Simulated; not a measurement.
# Al5Ni3Pt2: what a guessed cell relaxes into, part 2 of 4

Aim: relax a trial structure of Al5Ni3Pt2 and see where it ends.

DFT PBE, scalar-relativistic, plane waves, PAW.

## (3) Rough relaxation on the coarse mesh

input.yaml

```yaml
crystal:
  lattice:
    - [3.0398267, 0.0, 0.0]
    - [0.0, 3.0398267, 0.0]
    - [0.0, 0.0, 15.19913349]
  atoms:
    - { symbol: Al, position: [0.5, 0.5, 0.7] }
    - { symbol: Al, position: [0.5, 0.5, 0.9] }
    - { symbol: Al, position: [0.5, 0.5, 0.1] }
    - { symbol: Al, position: [0.5, 0.5, 0.3] }
    - { symbol: Al, position: [0.5, 0.5, 0.5] }
    - { symbol: Ni, position: [0.0, 0.0, 0.6], spin: 2.0 }
    - { symbol: Ni, position: [0.0, 0.0, 0.0], spin: 2.0 }
    - { symbol: Ni, position: [0.0, 0.0, 0.4], spin: 2.0 }
    - { symbol: Pt, position: [0.0, 0.0, 0.8] }
    - { symbol: Pt, position: [0.0, 0.0, 0.2] }
basis:
  ecutwfc: 420
kpoints:
  mp_grid: { grid: [6, 6, 1] }
hamiltonian:
  xc: pbe
scf:
  occupations: { method: gaussian, width: 0.1 }
  lower_state_search: "off"
output:
  forces: true
  stress: true
  eigenvalues: true
  populations: true
magnetization:
  spin_polarized: true
relax:
  adjacent_minimum: "off"
  f_tol: 0.04
  max_steps: 70
  cell: { stress_tol: 0.4 }
```

Launch:

```
> dft run input.yaml --threads 4 --pin off --max-ram 8192MiB --backend cpu --events-out ev --progress --plain --runs-dir out
```

The log of the run:

```text
Warning: RAYON_NUM_THREADS=4 ignored (pool sized by the plan → 4); use --threads N
Engine: dft, aarch64-unknown-linux-gnu
Pseudopotentials: kind: paw
Pseudopotential: Al, paw, valence charge 3, recommended cutoff 420 eV (normal), Al.paw
Pseudopotential: Ni, paw, valence charge 18, recommended cutoff 420 eV (normal), Ni.paw
Pseudopotential: Pt, paw, valence charge 18, recommended cutoff 420 eV (normal), Pt.paw
Functional definition: PBE
  parameter kappa = 0.804
  parameter beta = 0.06672455060314922
  exchange = pbe_x(kappa = kappa, mu = beta*pi^2/3)
  correlation = pbe_c(beta = beta)
Crystal: 10 atoms, lattice volume = 140.448 Å³
Basis set: ecut = 420 eV, 2691 PW (Γ), exchange–correlation on 48×48×216 points (8 copies of the dense FFT grid, shifted against one another)
Bands: 67, of which v1, the nominal top of the filled ones, is band 53 counted from 1 (52 counted from 0)
Symmetry: 16 space group operations
Space group: P4/mmm (ITA 123), of the structure as read, at distance tolerance 5.2e-5 Å
Magnetic group: BNS 123.339 (UNI 999), of the structure as read, at distance tolerance 5.2e-5 Å
k-points: 10 of 36
Non-local potential: Al, projectors of the file, l = 0: 2, l = 1: 2, l = 2: 1
Non-local potential: Ni, projectors of the file, l = 0: 3, l = 1: 2, l = 2: 3, l = 3: 1
Non-local potential: Pt, projectors of the file, l = 0: 3, l = 1: 2, l = 2: 2, l = 3: 1
PAW form: soft (Blöchl's): semilocal exchange-correlation on the pseudo side does not see the compensation charge
PAW one-centre angular grid: Al, 110 points (default); XC on 64 Gauss nodes
PAW one-centre angular grid: Ni, 590 points (default); XC on 64 Gauss nodes
PAW one-centre angular grid: Pt, 590 points (default); XC on 64 Gauss nodes
Initial density: superposition of atomic densities (chi_scale 0.1, normalization cell, long waves of neutral atoms (reshape's long-wave potential 2.25 eV rms, cloud 2.57 Å wide))
Starting moments: Σ|m| = 6 μB on 3 of 10 sites
Initial wavefunctions: pseudopotential atomic-orbital guess
Functional: x = pbe(κ = 0.804, μ = 0.2195149727645171), c = pbe(β = 0.06672455060314922)
SCF iter   1: F=—  HF=-45287.440012 eV  |F-HF|=—  |Δ(HF+E_count)|=         —  Δρ=2.78e-1 (↑9.47e-2 ↓2.78e-1)  dr2=3.11e2  dr2_m=2.05e1  M=0.311 μB ∫|m|=0.606 μB  β_m=0.30  ethr=3.10e-3  ⟨swp⟩=8.5  Hψ=5616  notcnv=0
preconditioner: auto → Kerker (q_TF=auto, 2.599 Å⁻¹)  [metal: Δε(μ)=0.044 eV  Ē_g=8.870 eV  σ=0.100 eV  W_gap=0.24  n_scr=40 (ndim 8)  ℏωp=25.3 eV  f_vac=0.000  D(μ)=3.63/eV (n_scr^D=22)]
spin=Collinear: Kerker preconditioning applied to the charge; magnetization (m = ρ↑ − ρ↓) channel mixes plain (no charge-response kernel on spin).
SCF iter   2: F=—  HF=-45262.500732 eV  |F-HF|=—  |Δ(HF+E_count)|=    2.49e1  Δρ=1.23e-1 (↑1.23e-1 ↓8.88e-2)  dr2=2.74e1  dr2_m=1.31e1  M=1.021 μB ∫|m|=1.945 μB  β_m=0.30  ethr=3.10e-3  ⟨swp⟩=4.0  Hψ=3409  notcnv=0  defer=134
SCF iter   3: F=—  HF=-45259.780246 eV  |F-HF|=—  |Δ(HF+E_count)|=    2.72e0  Δρ=1.24e-1 (↑9.04e-2 ↓1.24e-1)  dr2=1.77e1  dr2_m=1.44e1  M=0.696 μB ∫|m|=1.761 μB  β_m=0.30  ethr=3.10e-3  ⟨swp⟩=2.5  Hψ=2678  notcnv=0  defer=144
SCF iter   4: F=—  HF=-45258.662020 eV  |F-HF|=—  |Δ(HF+E_count)|=    1.12e0  Δρ=1.05e-1 (↑1.05e-1 ↓7.28e-2)  dr2=3.15e0  dr2_m=9.80e0  M=1.673 μB ∫|m|=2.518 μB  β_m=0.30  ethr=3.10e-3  ⟨swp⟩=2.4  Hψ=1819  notcnv=0  defer=145
SCF iter   5: F=—  HF=-45258.384259 eV  |F-HF|=—  |Δ(HF+E_count)|=   2.78e-1  Δρ=1.06e-1 (↑8.31e-2 ↓1.06e-1)  dr2=6.58e0  dr2_m=1.09e1  M=1.464 μB ∫|m|=2.413 μB  β_m=0.30  ethr=3.00e-3  ⟨swp⟩=2.5  Hψ=2209  notcnv=0  defer=139
SCF iter   6: F=—  HF=-45258.175617 eV  |F-HF|=—  |Δ(HF+E_count)|=   2.09e-1  Δρ=9.64e-2 (↑8.21e-2 ↓9.64e-2)  dr2=5.17e-1  dr2_m=1.02e1  M=1.610 μB ∫|m|=2.547 μB  β_m=0.30  ethr=3.00e-3  ⟨swp⟩=2.2  Hψ=1521  notcnv=0  defer=135
SCF iter   7: F=—  HF=-45258.700744 eV  |F-HF|=—  |Δ(HF+E_count)|=   5.25e-1  Δρ=7.36e-2 (↑7.36e-2 ↓4.80e-2)  dr2=1.13e0  dr2_m=4.71e0  M=1.851 μB ∫|m|=2.610 μB  β_m=0.30  ethr=4.93e-4  ⟨swp⟩=2.5  Hψ=2221  notcnv=0  defer=135
SCF iter   8: F=—  HF=-45258.967831 eV  |F-HF|=—  |Δ(HF+E_count)|=   2.67e-1  Δρ=7.09e-2 (↑4.63e-2 ↓7.09e-2)  dr2=9.37e-1  dr2_m=4.41e0  M=1.298 μB ∫|m|=1.851 μB  β_m=0.30  ethr=4.93e-4  ⟨swp⟩=2.2  Hψ=1779  notcnv=0  defer=135
Mixer restart at iter 8: flushing history
spin-set hold released at iteration 8 (the charge has settled, or the pull on large starting moments outlasts its swing): the magnetisation degrees of freedom join the quasi-Newton model from the next iteration; the mixer history was flushed
SCF iter   9: F=—  HF=-45259.192268 eV  |F-HF|=—  |Δ(HF+E_count)|=   2.24e-1  Δρ=4.61e-2 (↑4.61e-2 ↓3.72e-2)  dr2=9.03e-2  dr2_m=2.23e0  M=1.396 μB ∫|m|=1.828 μB  β_m=0.57  ethr=4.93e-4  ⟨swp⟩=2.0  Hψ=1917  notcnv=0  defer=136
SCF iter  10: F=—  HF=-45260.580474 eV  |F-HF|=—  |Δ(HF+E_count)|=    1.39e0  Δρ=8.68e-2 (↑1.85e-2 ↓8.68e-2)  dr2=1.25e1  dr2_m=1.62e0  M=0.479 μB ∫|m|=0.732 μB  β_m=0.28  ethr=8.60e-5  ⟨swp⟩=3.4  Hψ=2963  notcnv=0  defer=142  recentre
SCF iter  11: F=—  HF=-45259.497962 eV  |F-HF|=—  |Δ(HF+E_count)|=    1.08e0  Δρ=2.22e-2 (↑2.22e-2 ↓2.04e-2)  dr2=2.19e-2  dr2_m=5.82e-1  M=0.942 μB ∫|m|=1.131 μB  β_m=0.58  ethr=8.60e-5  ⟨swp⟩=3.1  Hψ=3113  notcnv=0  defer=142
SCF iter  12: F=—  HF=-45259.606034 eV  |F-HF|=—  |Δ(HF+E_count)|=   1.08e-1  Δρ=7.20e-3 (↑7.20e-3 ↓6.85e-3)  dr2=1.16e-1  dr2_m=4.33e-2  M=0.451 μB ∫|m|=0.495 μB  β_m=0.54  ethr=2.08e-5  ⟨swp⟩=2.1  Hψ=2525  notcnv=0  defer=146
SCF iter  13: F=—  HF=-45259.612349 eV  |F-HF|=—  |Δ(HF+E_count)|=   6.31e-3  Δρ=4.75e-3 (↑4.75e-3 ↓3.56e-3)  dr2=8.92e-2  dr2_m=1.07e-2  M=0.352 μB ∫|m|=0.375 μB  β_m=0.77  ethr=2.08e-5  ⟨swp⟩=2.0  Hψ=2034  notcnv=0  defer=146
SCF iter  14: F=—  HF=-45259.619522 eV  |F-HF|=—  |Δ(HF+E_count)|=   7.17e-3  Δρ=3.47e-3 (↑3.47e-3 ↓2.85e-3)  dr2=7.79e-2  dr2_m=8.60e-4  M=0.196 μB ∫|m|=0.204 μB  β_m=0.83  ethr=2.08e-5  ⟨swp⟩=1.9  Hψ=1468  notcnv=0  defer=146
SCF iter  15: F=—  HF=-45259.618002 eV  |F-HF|=—  |Δ(HF+E_count)|=   1.52e-3  Δρ=7.97e-4 (↑7.97e-4 ↓3.80e-4)  dr2=2.53e-3  dr2_m=1.31e-4  M=0.085 μB ∫|m|=0.090 μB  β_m=0.87  ethr=2.08e-5  ⟨swp⟩=1.7  Hψ=1447  notcnv=0  defer=146
SCF iter  16: F=—  HF=-45259.618156 eV  |F-HF|=—  |Δ(HF+E_count)|=   1.54e-4  Δρ=7.40e-4 (↑4.57e-4 ↓7.40e-4)  dr2=1.37e-3  dr2_m=1.07e-4  M=0.060 μB ∫|m|=0.064 μB  β_m=0.93  ethr=2.41e-6  ⟨swp⟩=2.0  Hψ=1569  notcnv=0  defer=144
SCF iter  17: F=—  HF=-45259.618122 eV  |F-HF|=—  |Δ(HF+E_count)|=   3.36e-5  Δρ=4.48e-4 (↑4.48e-4 ↓1.07e-4)  dr2=2.14e-4  dr2_m=8.16e-5  M=0.044 μB ∫|m|=0.045 μB  β_m=0.97  ethr=1.31e-6  ⟨swp⟩=2.0  Hψ=1512  notcnv=0  defer=144
SCF iter  18: F=—  HF=-45259.618206 eV  |F-HF|=—  |Δ(HF+E_count)|=   8.34e-5  Δρ=4.48e-4 (↑4.48e-4 ↓4.09e-4)  dr2=9.45e-4  dr2_m=3.16e-5  M=0.027 μB ∫|m|=0.028 μB  β_m=0.90  ethr=2.04e-7  ⟨swp⟩=2.0  Hψ=1555  notcnv=0  defer=144  recentre
SCF iter  19: F=—  HF=-45259.618171 eV  |F-HF|=—  |Δ(HF+E_count)|=   3.45e-5  Δρ=1.91e-4 (↑1.91e-4 ↓7.62e-5)  dr2=7.51e-5  dr2_m=1.65e-5  M=0.015 μB ∫|m|=0.019 μB  β_m=0.95  ethr=2.04e-7  ⟨swp⟩=2.0  Hψ=1528  notcnv=0  defer=144
SCF iter  20: F=—  HF=-45259.618205 eV  |F-HF|=—  |Δ(HF+E_count)|=   3.38e-5  Δρ=3.22e-4 (↑3.00e-4 ↓3.22e-4)  dr2=9.28e-4  dr2_m=5.95e-6  M=-0.015 μB ∫|m|=0.015 μB  β_m=0.95  ethr=7.15e-8  ⟨swp⟩=2.0  Hψ=1862  notcnv=0  defer=144
SCF iter  21: F=—  HF=-45259.618188 eV  |F-HF|=—  |Δ(HF+E_count)|=   1.64e-5  Δρ=4.21e-5 (↑4.21e-5 ↓3.76e-5)  dr2=9.31e-6  dr2_m=6.30e-7  M=-0.005 μB ∫|m|=0.005 μB  β_m=0.92  ethr=7.15e-8  ⟨swp⟩=2.0  Hψ=1563  notcnv=0  defer=144
SCF iter  22: F=—  HF=-45259.618189 eV  |F-HF|=—  |Δ(HF+E_count)|=   4.23e-7  Δρ=1.44e-5 (↑1.44e-5 ↓1.09e-5)  dr2=1.28e-6  dr2_m=2.47e-8  M=-0.001 μB ∫|m|=0.001 μB  β_m=0.95  ethr=8.87e-9  ⟨swp⟩=1.9  Hψ=1330  notcnv=0  defer=144
SCF iter  23: F=—  HF=-45259.618189 eV  |F-HF|=—  |Δ(HF+E_count)|=   7.33e-9  Δρ=5.59e-6 (↑5.59e-6 ↓5.18e-6)  dr2=2.74e-7  dr2_m=6.05e-10  M=-0.000 μB ∫|m|=0.000 μB  β_m=0.87  ethr=1.22e-9  ⟨swp⟩=1.6  Hψ=1282  notcnv=0  defer=144
SCF iter  24: F=—  HF=-45259.618189 eV  |F-HF|=—  |Δ(HF+E_count)|=   1.51e-9  Δρ=4.20e-6 (↑4.20e-6 ↓4.16e-6)  dr2=1.38e-7  dr2_m=7.74e-11  M=-0.000 μB ∫|m|=0.000 μB  β_m=0.65  ethr=2.61e-10  ⟨swp⟩=1.0  Hψ=1196  notcnv=0  defer=144
SCF iter  25: F=-45259.618189 eV  HF=-45259.618189 eV  |F-HF|=2.25e-9  |Δ(HF+E_count)|=   5.05e-9  Δρ=5.00e-7 (↑4.78e-7 ↓5.00e-7)  dr2=2.21e-9  dr2_m=1.94e-11  M=-0.000 μB ∫|m|=0.000 μB  ethr=9.52e-11  ⟨swp⟩=11.3  Hψ=6116  notcnv=0
WARN: the starting moments were not kept: the SCF closed with an absolute magnetisation of 1.7e-5 μB, where they sum to 6 μB in size (3 sites). That is at most 0.1 of that sum. Measured as dr2_m measures the in/out step, that magnetisation stands 1.5e-10 eV from none, at or under the dr2_threshold of 1.0e-7 eV: it is no larger than a step whose dr2_m would equal this threshold. The system may hold no moment; this SCF shows only that its start led to no more than that. To try another start: raise the starting moments (crystal.atoms[].spin, magnetization.per_species, magnetization.initial_magnetization, or on a non-collinear deck that types none of these the spinor_matrix: blocks that start its atoms; where the total moment is fixed, keep their sum and leave initial_magnetization as it is; typed ones take the place of any that the run laid by itself, positive ones on a crystal's lanthanoids without a Hubbard term where scf.initial_density.shell_occupations: [] is typed) or, if the notice of its spin-set hold's release reads "site moments contracting" or "site moments show no strong build", lengthen the hold (scf.mixing.spin_hold: { on: { confirm: 4 } }). Each may lead to a state that holds a moment. A second SCF, from the converged charge density, with the starting moments and any scf.initial_density.shell_occupations laid on it anew, would have followed, and was not run: the deck does not ask for one (magnetization.retry_lost_moments is false, the default). To let it run, set magnetization.retry_lost_moments: true and run the deck again, where that key's refused combinations let it; where memory then withholds it, that run's warning says so.
SCF 1 converged in 25 iterations: F = -45259.618189 eV  dr2 = 2.21e-9
relax step   1: F+E_penalty+E_count = -45259.61818886 eV  Δ(F+E_penalty+E_count) = +0.000e0 eV  max|allowed force component| = 1.215e0 eV/Å  Δτ_max = 0.0000 Å  P = -6.862 GPa  Ω = 140.448 Å³  (25 SCF iters, dr2 threshold 1.00e-7 eV, accepted)
[... from here on, the SCF cycles and remarks between the steps are left out ...]
relax step   2: F+E_penalty+E_count = -45260.16738379 eV  Δ(F+E_penalty+E_count) = -5.492e-1 eV  max|allowed force component| = 2.048e-1 eV/Å  Δτ_max = 0.1631 Å  P = -1.209 GPa  Ω = 133.158 Å³  energy of the carried Pulay correction = +2.739e-3 eV  (16 SCF iters, dr2 threshold 1.00e-6 eV, accepted)
relax step   3: F+E_penalty+E_count = -45260.18864935 eV  Δ(F+E_penalty+E_count) = -2.127e-2 eV  max|allowed force component| = 5.942e-2 eV/Å  Δτ_max = 0.0314 Å  P = +0.461 GPa  Ω = 131.650 Å³  energy of the carried Pulay correction = +3.323e-3 eV  (14 SCF iters, dr2 threshold 1.00e-6 eV, accepted)
relax step   4: F+E_penalty+E_count = -45260.20106036 eV  Δ(F+E_penalty+E_count) = -1.241e-2 eV  max|allowed force component| = 9.343e-2 eV/Å  Δτ_max = 0.0230 Å  P = +0.369 GPa  Ω = 131.582 Å³  energy of the carried Pulay correction = +3.350e-3 eV  (11 SCF iters, dr2 threshold 1.00e-6 eV, accepted)
relax step   5: F+E_penalty+E_count = -45260.20424911 eV  Δ(F+E_penalty+E_count) = -3.189e-3 eV  max|allowed force component| = 4.628e-2 eV/Å  Δτ_max = 0.0055 Å  P = +0.400 GPa  Ω = 131.589 Å³  energy of the carried Pulay correction = +3.347e-3 eV  (10 SCF iters, dr2 threshold 1.00e-6 eV, accepted)
relax step   6: F+E_penalty+E_count = -45260.20496561 eV  Δ(F+E_penalty+E_count) = -7.165e-4 eV  max|allowed force component| = 6.030e-3 eV/Å  Δτ_max = 0.0055 Å  P = -0.103 GPa  Ω = 131.991 Å³  energy of the carried Pulay correction = +3.191e-3 eV  (10 SCF iters, dr2 threshold 5.78e-7 eV, accepted)
relax step   7: F+E_penalty+E_count = -45260.20203104 eV  Δ(F+E_penalty+E_count) = +2.935e-3 eV  max|allowed force component| = 6.102e-3 eV/Å  Δτ_max = 0.0000 Å  P = -0.105 GPa  Ω = 131.991 Å³  stress off target by 1.13e-1 GPa  SCF on the basis re-selected at this cell (its energy is not comparable with the rows above)  (8 SCF iters)
basis re-selected at this cell: Δ(F+E_penalty+E_count) = +2.935e-3 eV, ΔP = -0.002 GPa vs the last step (what re-selecting the basis moved, of the pressure what is left beyond the Pulay correction that the steps carried, after the strain that the cell walked since its last selection, with what the two solves' SCF thresholds leave and, on support functions, any second-order correction that the steps lacked; it is no measure of the basis error at this ecutwfc). The dense FFT grid was sized anew with the basis: this SCF ran on 20×20×108 points, the steps before it on 24×24×108, so part of this shift can come from that change (see relax.cell in the input reference). This SCF's stress stands 1.13e-1 GPa from its target on what of the cell is left free (relax.cell.stress_tol is 4.00e-1 GPa) and its largest allowed force component is 6.10e-3 eV/Å (relax.f_tol is 4.00e-2 eV/Å): within both
SCF converged after 8 iterations
Magnetization: -0.0000 μB (52.5000 up, 52.5000 down)
Absolute magnetization: 0.0000 μB (∫|ρ↑−ρ↓|, with the PAW one-centre terms)
Spin contamination: 0.0000 ħ² per cell (⟨S²⟩ above its minimum at these occupations)
Per-site moments (μB) at R_I (Å): [(-2.5278554957102143e-8, 1.034797448447083), (-1.3212704262365852e-8, 1.0404520667737458), (-1.321270425703166e-8, 1.0404520667737458), (-2.5278554967145023e-8, 1.0347974484470834), (-5.960143958741229e-8, 1.0429455171206716), (-6.56893881088351e-7, 1.034797448447083), (-2.207131885310537e-7, 1.0404520667737458), (-6.568938810354944e-7, 1.0347974484470834), (-1.1186742960931131e-7, 1.1025357101298014), (-1.1186742946088915e-7, 1.1025357101298021)]
Free energy (F): -45260.202031 eV
Harris-Foulkes:  -45260.202031 eV  (|F-HF|=6.48e-10)
Internal energy: -45260.172759 eV  (E = F + TS)
E sigma→0 (E₀):  -45260.187395 eV
Entropy (-TS):   -0.029272 eV (-2.927 meV/atom)
Fermi energy:    15.246942 eV
--- Per-component energies (eV) ---
  E_band       = -1445.242866
  E_kinetic    = 2260.514443
  E_local      = -17877.177369  (includes V_loc(G=0)·N_el)
  E_nonlocal   = 2362.195170
  E_hartree    = 7546.155199
  E_xc         = -984.693993
  E_vxc        = -1089.344426  (∫ρ·V_xc dr)
  E_paw        = -26145.769289  (= ΣΔE_a)
  E_vpaw       = -2193.739831  (= ΣTr[D̂ρ^β])
  E_aug_tail   = 0.001964  (compensation charges beyond the density's cutoff)
  E_ewald      = -12421.398885
  E_smearing   = -0.029272  (= −TS)
  E_closure    = -0.000000  (closes the sum)
  Σ components = -45260.202031   (vs F -45260.202031, Δ=0.00e0)
--- Forces (eV/Å), atoms counted from 1 ---
  atom   1  Al    -0.00000000    -0.00000000    -0.00323837
  atom   2  Al     0.00000000     0.00000000     0.00610232
  atom   3  Al    -0.00000000    -0.00000000    -0.00610232
  atom   4  Al     0.00000000     0.00000000     0.00323837
  atom   5  Al    -0.00000000    -0.00000000     0.00000000
  atom   6  Ni     0.00000000     0.00000000     0.00542360
  atom   7  Ni     0.00000000    -0.00000000     0.00000000
  atom   8  Ni    -0.00000000    -0.00000000    -0.00542360
  atom   9  Pt    -0.00000000    -0.00000000    -0.00203198
  atom  10  Pt     0.00000000     0.00000000     0.00203198
  max |Σ_I F_I| component: 1.30e-18 eV/Å
--- Stress (GPa, compression-positive) ---
       -0.113257       0.000000      -0.000000
        0.000000      -0.113257       0.000000
       -0.000000       0.000000      -0.087198
  P = ⅓ Tr σ = -0.1046 GPa (-1.046 kbar)
--- Band table (eV; the first three rows and the last of 20) ---
  k-point 0 ↑: bands = ["-88.1223", "-88.0413", "-88.0406", "-83.7818", "-83.7818", "-48.5746", "-48.5746", "-48.4756", "-48.4756", "-48.4748", "-48.4748", "-48.4440", "-48.4022", "-48.3915", "-38.0336", "-38.0336", "-37.9748", "-37.9748", "-37.9748", "-37.9748", "3.8358", "4.3432", "4.7863", "6.4352", "6.5419", "8.8444", "8.8904", "9.4741", "9.4794", "10.4150", "10.8488", "11.8817", "11.9013", "11.9013", "11.9357", "11.9357", "12.1704", "12.1960", "12.4070", "13.0562", "13.0580", "13.2131", "13.2131", "13.3243", "13.3243", "13.5700", "13.5700", "13.5988", "13.6739", "13.7188", "14.1850", "14.4310", "15.7464", "16.4111", "19.0138", "20.3534", "20.3534", "21.1954", "21.1954", "21.4185", "21.4185", "22.2911", "22.2966", "23.1666", "23.2637", "23.5114", "23.5937"]
[... 3 lines left out ...]
--- Relaxed structure (6 steps of the walk, 6 accepted, 1 SCFs on fresh bases) ---
  F+E_penalty+E_count = -45260.20203104 eV   max|allowed force component| = 6.102e-3 eV/Å   (the final SCF, on the basis selected at the relaxed cell)
  cell:  # Å, volume = 131.9909 Å³
    - [2.93135672498536, 3.3788719927071814e-34, 1.657758682055462e-33]
    - [1.2389197306592997e-33, 2.93135672498536, -1.6718377047249073e-34]
    - [8.851937863853183e-33, -8.359188518124758e-34, 15.360544335508367]
  atoms:
    - { symbol: Al, position: [0.5, 0.5, 0.6862455782499103] }
    - { symbol: Al, position: [0.5, 0.5, 0.9064340698894099] }
    - { symbol: Al, position: [0.5, 0.5, 0.0935659301105901] }
    - { symbol: Al, position: [0.5, 0.5, 0.3137544217500897] }
    - { symbol: Al, position: [0.5, 0.5, 0.5000000000000001] }
    - { symbol: Ni, position: [-7.503793825554117e-33, 1.4037440137732096e-34, 0.5942548490503928] }
    - { symbol: Ni, position: [2.978352783340875e-32, 1.762104615314747e-35, -1.940261864994366e-19] }
    - { symbol: Ni, position: [-7.432517093993029e-33, 1.0077654485339402e-34, 0.4057451509496073] }
    - { symbol: Pt, position: [6.3356650934389955e-34, -2.754030921239118e-34, 0.7965775471179887] }
    - { symbol: Pt, position: [7.325615877657514e-34, -4.1795537561004865e-34, 0.20342245288201147] }
--- Löwdin populations: 10 sites ---
  site symbol       q [e]    m [muB]
     0     Al      3.2367    -0.0000
     1     Al      3.2257    -0.0000
     2     Al      3.2257    -0.0000
     3     Al      3.2367    -0.0000
     4     Al      3.2957    -0.0000
     5     Ni     17.5191    -0.0000
     6     Ni     17.5179    -0.0000
     7     Ni     17.5191    -0.0000
     8     Pt     17.7094    -0.0000
     9     Pt     17.7094    -0.0000
  spilling = 0.007664 (of n_electrons = 105.000000)
```

Wall time 40 s (4 threads of Arm Neoverse V1, shared host); peak memory 0.66 GiB.

Relaxation path:

```csv
step,E - E(step 1) (eV/cell),largest force component (eV/Å),pressure (GPa),volume (Å³)
1,0.0000,1.2153,-6.86,140.45
2,-0.5492,0.2048,-1.21,133.16
3,-0.5705,0.0594,0.46,131.65
4,-0.5829,0.0934,0.37,131.58
5,-0.5861,0.0463,0.40,131.59
6,-0.5868,0.0060,-0.10,131.99
7,-0.5838,0.0061,-0.10,131.99
```

Step 1 is the start. Step 7 repeats the geometry before it on a plane-wave basis chosen anew for that cell, so its energy need not be comparable with the rows above.

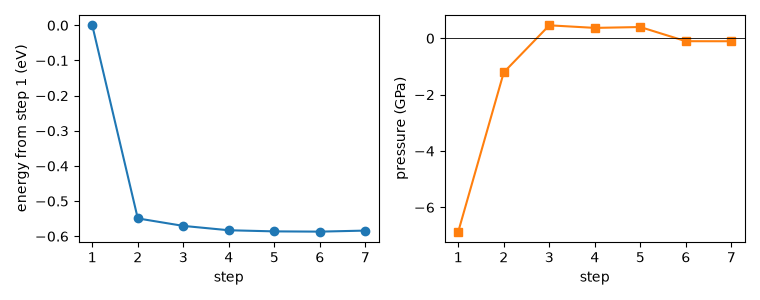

Energy and pressure along the relaxation.

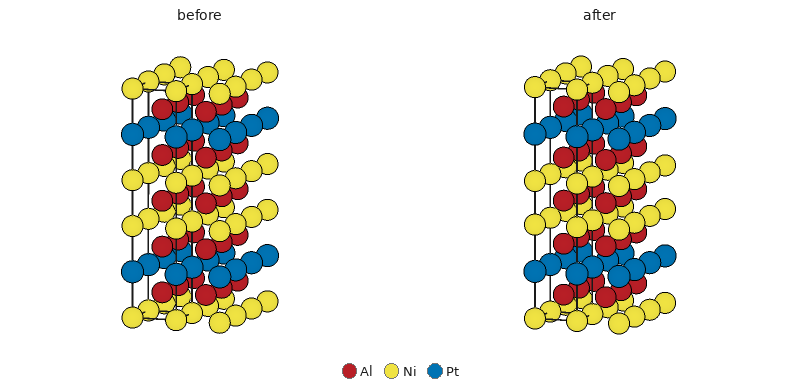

Before and after, at one scale.

|  | before | after | change |
| --- | --- | --- | --- |
| a (Å) | 3.040 | 2.931 | -3.6 % |
| b (Å) | 3.040 | 2.931 | -3.6 % |
| c (Å) | 15.199 | 15.361 | +1.1 % |
| volume (Å³/atom) | 14.04 | 13.20 | -6.0 % |
| shortest distance (Å) | 2.633 | 2.509 | -4.7 % |
| space group (0.01 Å) | P4/mmm | P4/mmm | same |

Forces and stress were held to the start's 16 operations: a distortion of lower symmetry was not tested.

Site by site:

| atom | Löwdin electrons |
| --- | --- |
| Al1 | 3.24 |
| Al2 | 3.23 |
| Al3 | 3.23 |
| Al4 | 3.24 |
| Al5 | 3.30 |
| Ni6 | 17.52 |
| Ni7 | 17.52 |
| Ni8 | 17.52 |
| Pt9 | 17.71 |
| Pt10 | 17.71 |

The Löwdin counts miss 0.81 of the 105 electrons, which the atomic orbitals do not span, so they are no charges.

(Part 2 of 4 ends here.)
